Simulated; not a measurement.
# Majority and minority states of 1H-VS₂ monolayer

1H-VS₂ monolayer, a = 3.091 Å in the plane. Computed with PBEsol (a plane-wave cutoff of 420 eV and 18 × 18 × 1 k-points). Moments: V 0.5 μB, on a single atom of the cell. Other orders can lie lower. The curves are smoothed (Gaussian, σ = 0.1 eV).

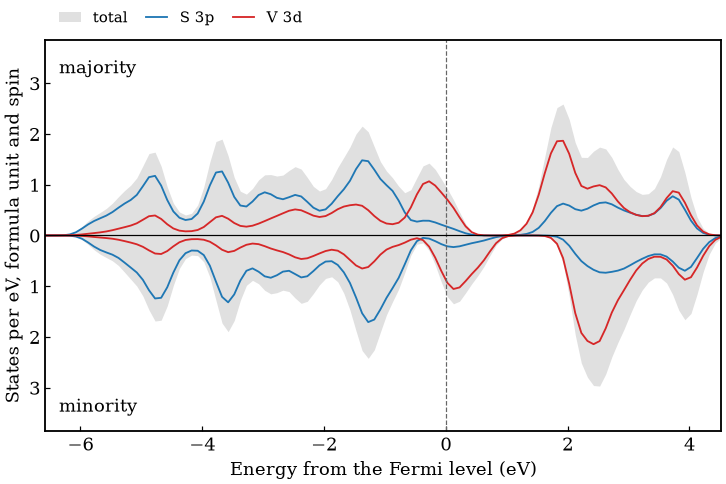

The net spin moment, the surplus of filled majority states, is 0.59 μB per formula unit. At the Fermi level the two spins have 0.97 (majority) and 1.1 (minority) states per eV and formula unit. Averaged over filled and empty states, the V 3d states of the two spins are centred at 0.05 and 0.50 eV, an exchange splitting of 0.45 eV. A measurement may find a gap here, which a calculation loses easily through its functional, its magnetic order or a cell that keeps atoms alike.

Run time: 65 s on 2 threads of AMD EPYC 7571, shared host (SCF, states at listed k-points, fields at the nuclei and DOS, PBEsol, spin-polarised, VS2, 3 atoms, k-mesh 18×18×1, cutoff 420 eV).
